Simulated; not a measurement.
# InPd: density of states, PBEsol and LDA

InPd, cubic, space group Pm3̄m (No. 221), with a = 3.272 Å. The same cell was run with PBEsol and LDA. Each set counts from its own Fermi level. Curves are smoothed (Gaussian, σ = 0.1 eV).

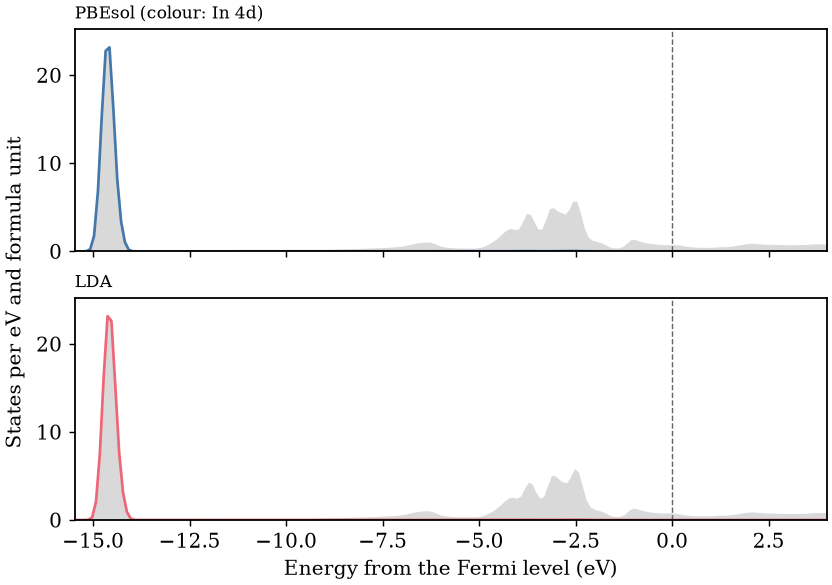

Means are taken over the group of filled bands that holds most of a shell.

| level | states at the Fermi level (per eV and formula unit) | mean energy of filled In 4d (eV) | mean energy of filled Pd 4d (eV) |
| --- | --- | --- | --- |
| PBEsol | 0.75 | −14.61 | −3.15 |
| LDA | 0.83 | −14.57 | −3.12 |

The mean energies in the table differ by less than 0.1 eV.

Spin–orbit coupling is left out; with In it would split and shift some states.

Values given without a source come from calculations.

Run times and hardware (SCF, bands and DOS, InPd, 2 atoms, k-mesh 12×12×12, cutoff 420 eV, dense mesh 20×20×20), all on 4 threads of AMD EPYC 9B14 (Zen 4), shared host:

| level | wall time |
| --- | --- |
| PBEsol | 3.5 s |
| LDA | 2.7 s |
